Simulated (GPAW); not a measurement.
# LiCl: electron bands

LiCl (space group P6₃mc, No. 186), with a = 3.925 Å and c = 6.357 Å. The bands below were calculated in GPAW with the LDA functional (a plane-wave cutoff of 600 eV). Dots are the computed points. Zero is the top of the valence band.

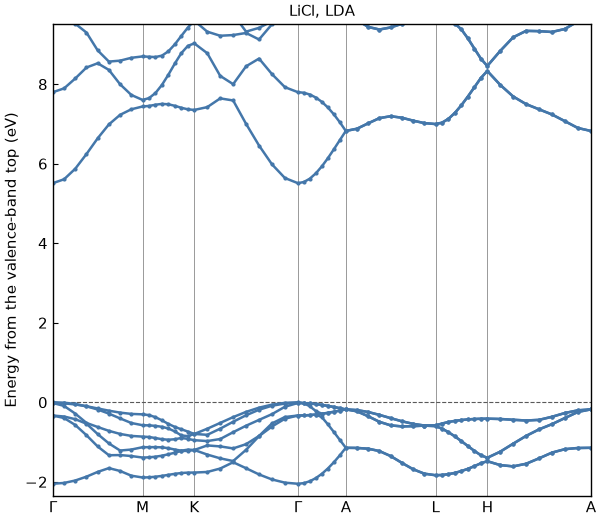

Both band edges lie at Γ on this path. The smallest gap on the path, 5.51 eV, is a vertical one to within 0.01 eV. The top valence bands (6 of them) reach down to −2.0 eV. Gaps from LDA tend to fall short of measured ones, often by a third or more. This is not the usual form of LiCl, which has the space group Fm3̄m.

| point | highest filled (eV) | lowest empty (eV) | difference (eV) |
| --- | --- | --- | --- |
| Γ | 0.00 | 5.51 | 5.51 |
| M | −0.30 | 7.44 | 7.74 |
| K | −0.80 | 7.35 | 8.15 |
| A | −0.18 | 6.82 | 7.00 |
| L | −0.58 | 7.00 | 7.58 |
| H | −0.41 | 8.33 | 8.74 |

Wall times in the study that this comes from, which may hold more runs than are used here (GPAW, LDA, LiCl, 4 atoms, cutoff 600 eV), all on 4 MPI ranks of Arm Neoverse V1, shared host:

| run | k-mesh | wall time |
| --- | --- | --- |
| SCF | 6×6×4 | 8.2 s |
| bands | – | 17 s |

Each time is that of one step. Some steps read the files of earlier runs, which need not all be listed here.
